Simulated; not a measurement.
# PbI₂: from ε₂ to the dielectric constant ε∞

PbI₂, trigonal, space group P3̄m1 (No. 164), a = 4.555 Å and c = 6.977 Å. The program computed the response with PBE, for independent particles, on a mesh of 9 × 9 × 5 k-points, with Gaussian lines of 0.33 eV full width. The field points along the optic axis.

By the Kramers–Kronig relation, ε₂ at all energies fixes ε₁ at zero, which with the ions held still is ε∞.

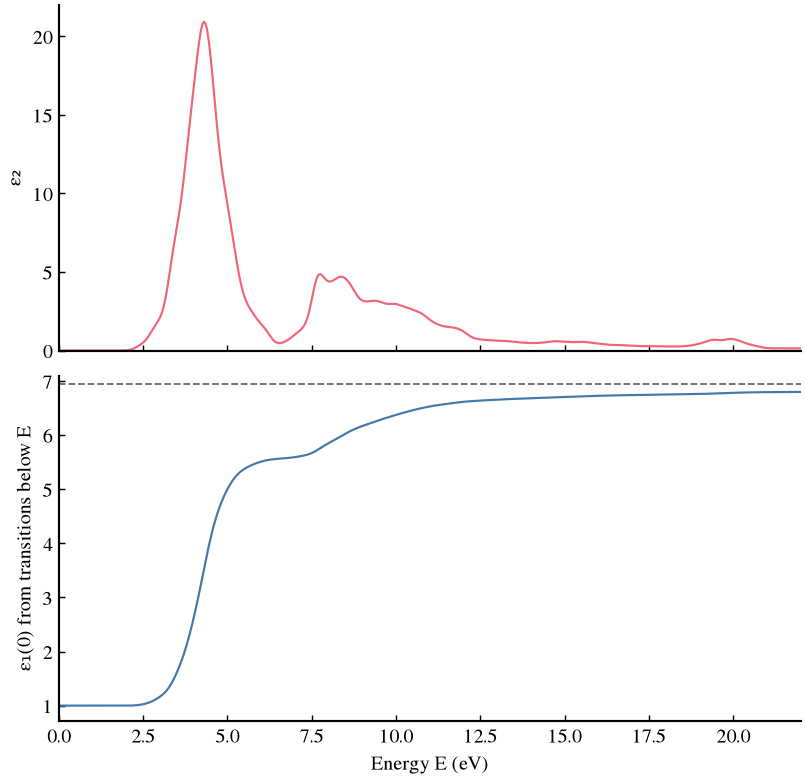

The lower curve adds up the transitions by ε₁(0) = 1 + (2/π) ∫ ε₂(E)/E dE, from zero to the energy on the axis. The dashed line marks where the run's own curve of ε₁ starts, 6.95. Half of what exceeds 1 is reached at 4.5 eV; transitions above 8 eV add 1.09. The integral ends at 6.80, so a small part comes from transitions beyond the plot. Weighted with E instead of 1/E, the same integral counts electrons: up to 22 eV it comes to 19.7 electrons for each PbI₂.

Without local fields ε∞ as a rule comes out larger than with them. The attraction between electron and hole is left out; it would move strength to lower energies. Two errors of the gap work against each other: PBE as a rule makes it too small, and leaving out spin–orbit coupling, which is sizeable for Pb and I, as a rule makes it too large.

The run (SCF and optical response, PBE, PbI2, 3 atoms, k-mesh 6×6×4, cutoff 420 eV, dense mesh 9×9×5) took 64 s on 4 threads of Intel Xeon Platinum 8488C (Sapphire Rapids), shared host.
